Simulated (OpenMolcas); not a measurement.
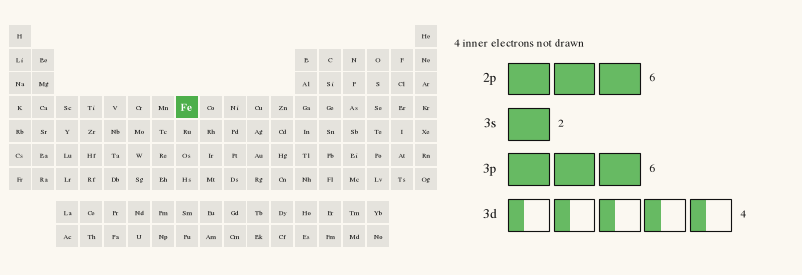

Figure 1. Left, the place of iron in the periodic table; right, the outer shells of the leading configuration of the lowest level: a box for each of the 2l + 1 orbitals, shaded by the share of the shell that is filled, with the electron count at the right.

## Multiconfigurational calculation for Fe⁴⁺ (part 1 of 2)

- system: Fe⁴⁺, among 6 point charges of −1.2 e at 2.05 Å, tetragonal octahedron (D4h), axial distortion 1.16, whose field is part of the energies.
- method: state-averaged CASSCF, active space 4 electrons in the shell 3d, basis ANO-RCC-VDZP, DKH2 scalar Hamiltonian, spin-orbit coupling by RASSI with atomic mean-field integrals (OpenMolcas)

### Input
```
&GATEWAY
Coord
1

Fe 0.0 0.0 0.0
Basis=ANO-RCC-VDZP
Group=XYZ
NoMove
AngMom=0.0 0.0 0.0
AMFI
XField
3 Angstrom 0
2.050000 0.000000 0.000000 -1.200000
0.000000 2.050000 0.000000 -1.200000
0.000000 0.000000 2.378000 -1.200000
&SEWARD
&RASSCF
FileOrb=start.orb
Symmetry=1
Spin=5
nActEl=4 0 0
Inactive=3 6
Ras2=5 0
CIRoot=5 5 1
SDav=5
CIMx=300
Iter=120 100
PrWF=0.3
OrbListing=Nothing
MaxOrb=0
>>> COPY $Project.JobIph JOB001
&RASSCF
FileOrb=start.orb
Symmetry=1
Spin=3
nActEl=4 0 0
Inactive=3 6
Ras2=5 0
CIRoot=45 45 1
SDav=45
CIMx=300
Iter=120 100
PrWF=0.3
OrbListing=Nothing
MaxOrb=0
>>> COPY $Project.JobIph JOB002
&RASSCF
FileOrb=start.orb
Symmetry=1
Spin=1
nActEl=4 0 0
Inactive=3 6
Ras2=5 0
CIRoot=50 50 1
SDav=50
CIMx=300
Iter=120 100
PrWF=0.3
OrbListing=Nothing
MaxOrb=0
>>> COPY $Project.JobIph JOB003
&RASSI
NrOfJobIphs=3 5 45 50
1 2 3 4 5
1 2 3 4 5 6 7 8 9 10 11 12 13 14 15 16 17 18 19 20 21 22 23 24 25 26 27
28 29 30 31 32 33 34 35 36 37 38 39 40 41 42 43 44 45
1 2 3 4 5 6 7 8 9 10 11 12 13 14 15 16 17 18 19 20 21 22 23 24 25 26 27
28 29 30 31 32 33 34 35 36 37 38 39 40 41 42 43 44 45 46 47 48 49 50
IphNames
JOB001
JOB002
JOB003
EJob
SpinOrbit
DIPRint=1.0
SOCoupling=1000.0
Subsets=2
Property=9
'ANGMOM' 1 'ANGMOM' 2 'ANGMOM' 3 'MLTPL  1' 1 'MLTPL  1' 2 'MLTPL  1' 3
'AMFI' 1 'AMFI' 2 'AMFI' 3
SOProperty=3
'ANGMOM' 1 'ANGMOM' 2 'ANGMOM' 3
```

The file start.orb holds starting orbitals from an earlier step. A driver script formed the levels outside the program, from RASSI's spin-orbit matrix and the active-space energies, averaged over the components of each term or state.

Hardware: 1 CPU thread, shared host.

Launched with:
```bash
OMP_NUM_THREADS=1 MOLCAS_MEM=1689 MOLCAS_PROJECT=a pymolcas a.inp > a.log  # once for each step of the input, in one work folder
```

### The program's output (extracts)
```
--- SEWARD ---
Basis set label: FE.ANO-RCC...5S4P2D1F.

      Electronic valence basis set:
      ------------------
      Associated Effective Charge  26.000000 au
      Associated Actual Charge     26.000000 au
      Nuclear Model: Point charge

      Shell  nPrim  nBasis  Cartesian Spherical Contaminant
         s      21       5        X
         p      15       4        X
         d      10       2                 X
         f       6       1                 X
                  Relativistic Douglas-Kroll-Hess integrals:
                    - DKH order of Hamiltonian: 2
                    - DKH order of Properties : 0
                  Atomic mean-field integrals
--- RASSCF ---
Wave function specifications:
      -----------------------------

      Number of closed shell electrons          18
      Number of electrons in active shells       4
      Max number of holes in RAS1 space          0
      Max nr of electrons in RAS3 space          0
      Number of inactive orbitals                9
      Number of active orbitals                  5
      Number of secondary orbitals              20
      Spin quantum number                      2.0
      State symmetry                             1
Orbital specifications:
      -----------------------

      Symmetry species                           1   2
                                                ag  au
      Frozen orbitals                            0   0
      Inactive orbitals                          3   6
      Active orbitals                            5   0
      RAS1 orbitals                              0   0
      RAS2 orbitals                              5   0
      RAS3 orbitals                              0   0
      Secondary orbitals                         7  13
      Deleted orbitals                           0   0
      Number of basis functions                 15  19
      Number of CSFs                             5
      Number of root(s) required                 5
      Iter CI   SX   CI       RASSCF       Energy    max ROT     max BLB   max BLB  Level Ln srch  Step   QN
          iter iter root      energy       change     param      element    value   shift minimum  type update
 Nr of preliminary CI iterations:   1
      Total energies have been shifted. Add                -1000.00 au
        1   1    7    0  -273.99871842    0.00E+00  -2.34E-01*   4  10 2 -6.52E-01*  0.00   0.00    SX    NO
        2   1    6    0  -274.57323492   -5.75E-01*  2.36E-02    6  12 2  2.38E-01*  0.00   0.00    SX    NO
        3   1    5    0  -274.58902370   -1.58E-02* -2.03E-02    4  10 2 -3.57E-02*  0.00   0.00    SX    NO
        4   1    5    0  -274.59065189   -1.63E-03* -8.48E-03    6  12 2  2.20E-02*  0.00   0.00    SX    NO
        5   1    5    0  -274.59097109   -3.19E-04*  2.71E-03    5  11 2 -9.58E-03*  0.00   0.68    QN   YES
        6   1    4    0  -274.59105918   -8.81E-05* -5.44E-05    4  10 2 -9.42E-05   0.00   1.02    QN   YES
        7   1    3    0  -274.59105921   -2.52E-08*  4.59E-06    6  12 2  5.84E-06   0.00   1.00    QN   YES
        8   1    2    0  -274.59105921   -3.18E-11   1.55E-06    6  10 1 -1.93E-06   0.00   0.74    QN   YES
      Convergence after  8 iterations
        9   1    2    0  -274.59105921   -8.41E-12   1.55E-06    5  11 2 -4.08E-08   0.00   0.74    QN   YES
      Natural orbitals and occupation numbers for root  1
      sym 1:   1.000000   1.000000   1.000000   1.000000   0.000000
      Natural orbitals and occupation numbers for root  2
      sym 1:  -0.000000   1.000000   1.000000   1.000000   1.000000
      Natural orbitals and occupation numbers for root  3
      sym 1:   1.000000   1.000000  -0.000000   1.000000   1.000000
::    RASSCF root number  1 Total energy:  -1274.59803964
::    RASSCF root number  2 Total energy:  -1274.59292663
::    RASSCF root number  3 Total energy:  -1274.58918084
::    RASSCF root number  4 Total energy:  -1274.58757446
::    RASSCF root number  5 Total energy:  -1274.58757446
--- RASSCF ---
Wave function specifications:
      -----------------------------

      Number of closed shell electrons          18
      Number of electrons in active shells       4
      Max number of holes in RAS1 space          0
      Max nr of electrons in RAS3 space          0
      Number of inactive orbitals                9
      Number of active orbitals                  5
      Number of secondary orbitals              20
      Spin quantum number                      1.0
      State symmetry                             1
Orbital specifications:
      -----------------------

      Symmetry species                           1   2
                                                ag  au
      Frozen orbitals                            0   0
      Inactive orbitals                          3   6
      Active orbitals                            5   0
      RAS1 orbitals                              0   0
      RAS2 orbitals                              5   0
      RAS3 orbitals                              0   0
      Secondary orbitals                         7  13
      Deleted orbitals                           0   0
      Number of basis functions                 15  19
      Number of CSFs                            45
      Number of root(s) required                45
      Iter CI   SX   CI       RASSCF       Energy    max ROT     max BLB   max BLB  Level Ln srch  Step   QN
          iter iter root      energy       change     param      element    value   shift minimum  type update
 Nr of preliminary CI iterations:   1
      Total energies have been shifted. Add                -1000.00 au
        1   1    5    0  -274.40433536    0.00E+00  -1.40E-02    5  12 1 -1.72E-02*  0.00   0.00    SX    NO
        2   1    5    0  -274.40514449   -8.09E-04* -4.31E-03    5  11 2 -1.36E-02*  0.00   0.00    SX    NO
        3   1    5    0  -274.40524258   -9.81E-05*  2.11E-03    5  11 2  5.09E-03*  0.00   0.00    SX    NO
        4   1    5    0  -274.40526193   -1.94E-05* -9.38E-04    5  11 2 -2.38E-03*  0.00   0.00    SX    NO
        5   1    4    0  -274.40526589   -3.96E-06* -2.92E-04    5  11 2  1.07E-03*  0.00   0.69    QN   YES
        6   1    2    0  -274.40526690   -1.01E-06*  2.78E-07    6  10 2  9.09E-07   0.00   1.00    QN   YES
        7   1    2    0  -274.40526690   -1.36E-12  -9.66E-08    6   9 1 -8.19E-08   0.00   0.98    QN   YES
      Convergence after  7 iterations
        8   1    2    0  -274.40526690    0.00E+00  -9.66E-08    4  12 2 -2.42E-08   0.00   0.98    QN   YES
      Natural orbitals and occupation numbers for root  1
      sym 1:   0.593098   0.950399   1.039825   1.161885   0.254792
      Natural orbitals and occupation numbers for root  2
      sym 1:   0.950399   1.161885   0.593098   1.039825   0.254792
      Natural orbitals and occupation numbers for root  3
      sym 1:   1.057211   0.910903   0.861477   0.910903   0.259506
::    RASSCF root number  1 Total energy:  -1274.47368114
::    RASSCF root number  2 Total energy:  -1274.47368114
::    RASSCF root number  3 Total energy:  -1274.47342078
::    RASSCF root number  4 Total energy:  -1274.47309686
::    RASSCF root number  5 Total energy:  -1274.47069855
::    RASSCF root number  6 Total energy:  -1274.46970759
::    RASSCF root number  7 Total energy:  -1274.46970759
::    RASSCF root number  8 Total energy:  -1274.46952558
::    RASSCF root number  9 Total energy:  -1274.46876336
::    RASSCF root number 10 Total energy:  -1274.46638433
::    RASSCF root number 11 Total energy:  -1274.46638433
::    RASSCF root number 12 Total energy:  -1274.45703997
::    RASSCF root number 13 Total energy:  -1274.45703997
::    RASSCF root number 14 Total energy:  -1274.45683130
::    RASSCF root number 15 Total energy:  -1274.45373786
::    RASSCF root number 16 Total energy:  -1274.45252989
::    RASSCF root number 17 Total energy:  -1274.45221586
::    RASSCF root number 18 Total energy:  -1274.45221586
::    RASSCF root number 19 Total energy:  -1274.44931831
::    RASSCF root number 20 Total energy:  -1274.44850464
::    RASSCF root number 21 Total energy:  -1274.44850464
::    RASSCF root number 22 Total energy:  -1274.44090914
::    RASSCF root number 23 Total energy:  -1274.43897829
::    RASSCF root number 24 Total energy:  -1274.43880902
::    RASSCF root number 25 Total energy:  -1274.43880902
::    RASSCF root number 26 Total energy:  -1274.43847982
::    RASSCF root number 27 Total energy:  -1274.43799280
::    RASSCF root number 28 Total energy:  -1274.43491863
::    RASSCF root number 29 Total energy:  -1274.43491863
::    RASSCF root number 30 Total energy:  -1274.43452295
--- RASSCF ---
Wave function specifications:
      -----------------------------

      Number of closed shell electrons          18
      Number of electrons in active shells       4
      Max number of holes in RAS1 space          0
      Max nr of electrons in RAS3 space          0
      Number of inactive orbitals                9
      Number of active orbitals                  5
      Number of secondary orbitals              20
      Spin quantum number                      0.0
      State symmetry                             1
Orbital specifications:
      -----------------------

      Symmetry species                           1   2
                                                ag  au
      Frozen orbitals                            0   0
      Inactive orbitals                          3   6
      Active orbitals                            5   0
      RAS1 orbitals                              0   0
      RAS2 orbitals                              5   0
      RAS3 orbitals                              0   0
      Secondary orbitals                         7  13
      Deleted orbitals                           0   0
      Number of basis functions                 15  19
      Number of CSFs                            50
      Number of root(s) required                50
      Iter CI   SX   CI       RASSCF       Energy    max ROT     max BLB   max BLB  Level Ln srch  Step   QN
          iter iter root      energy       change     param      element    value   shift minimum  type update
 Nr of preliminary CI iterations:   1
      Total energies have been shifted. Add                -1000.00 au
        1   1    5    0  -274.31284351    0.00E+00   6.47E-03    5  12 1 -8.03E-03*  0.00   0.00    SX    NO
        2   1    5    0  -274.31305440   -2.11E-04* -1.94E-03    4  12 2 -6.97E-03*  0.00   0.00    SX    NO
        3   1    5    0  -274.31307905   -2.46E-05*  9.53E-04    4  12 2  2.53E-03*  0.00   0.00    SX    NO
        4   1    4    0  -274.31308382   -4.77E-06*  4.19E-04    4  12 2 -1.18E-03*  0.00   0.00    SX    NO
        5   1    4    0  -274.31308478   -9.55E-07* -1.30E-04    4  12 2  5.25E-04*  0.00   0.69    QN   YES
        6   1    2    0  -274.31308502   -2.39E-07* -9.69E-08    1  12 2 -2.43E-07   0.00   1.00    QN   YES
        7   1    1    0  -274.31308502    2.27E-13  -6.17E-11    4   9 2  2.67E-08   0.00   0.11    QN   YES
      Convergence after  7 iterations
        8   1    1    0  -274.31308502   -1.59E-12  -6.17E-11    4   9 2  2.66E-08   0.00   0.11    QN   YES
      Natural orbitals and occupation numbers for root  1
      sym 1:   0.218629   1.165032   1.165032   0.586661   0.864647
      Natural orbitals and occupation numbers for root  2
      sym 1:   0.088740   0.708460   1.206138   1.049753   0.946910
      Natural orbitals and occupation numbers for root  3
      sym 1:   1.049753   1.206138   0.946910   0.088740   0.708460
::    RASSCF root number  1 Total energy:  -1274.41513233
::    RASSCF root number  2 Total energy:  -1274.41483223
::    RASSCF root number  3 Total energy:  -1274.41483223
::    RASSCF root number  4 Total energy:  -1274.41444177
::    RASSCF root number  5 Total energy:  -1274.40960785
::    RASSCF root number  6 Total energy:  -1274.40916191
::    RASSCF root number  7 Total energy:  -1274.40916191
::    RASSCF root number  8 Total energy:  -1274.40823881
::    RASSCF root number  9 Total energy:  -1274.40803563
::    RASSCF root number 10 Total energy:  -1274.40793258
::    RASSCF root number 11 Total energy:  -1274.40772852
::    RASSCF root number 12 Total energy:  -1274.40638383
::    RASSCF root number 13 Total energy:  -1274.40638383
::    RASSCF root number 14 Total energy:  -1274.40239743
::    RASSCF root number 15 Total energy:  -1274.40239743
::    RASSCF root number 16 Total energy:  -1274.40207194
::    RASSCF root number 17 Total energy:  -1274.40009502
::    RASSCF root number 18 Total energy:  -1274.39783685
::    RASSCF root number 19 Total energy:  -1274.39690352
::    RASSCF root number 20 Total energy:  -1274.39522466
::    RASSCF root number 21 Total energy:  -1274.39522466
::    RASSCF root number 22 Total energy:  -1274.39390219
::    RASSCF root number 23 Total energy:  -1274.36789076
::    RASSCF root number 24 Total energy:  -1274.35650195
::    RASSCF root number 25 Total energy:  -1274.35350033
::    RASSCF root number 26 Total energy:  -1274.35167272
::    RASSCF root number 27 Total energy:  -1274.35167272
::    RASSCF root number 28 Total energy:  -1274.34801514
::    RASSCF root number 29 Total energy:  -1274.31888494
::    RASSCF root number 30 Total energy:  -1274.31774609
```

(Continued in part 2.) Outcome of the run: converged.

Run time: the OpenMolcas run behind this took 25 s (wall time) on one thread (processor not recorded).
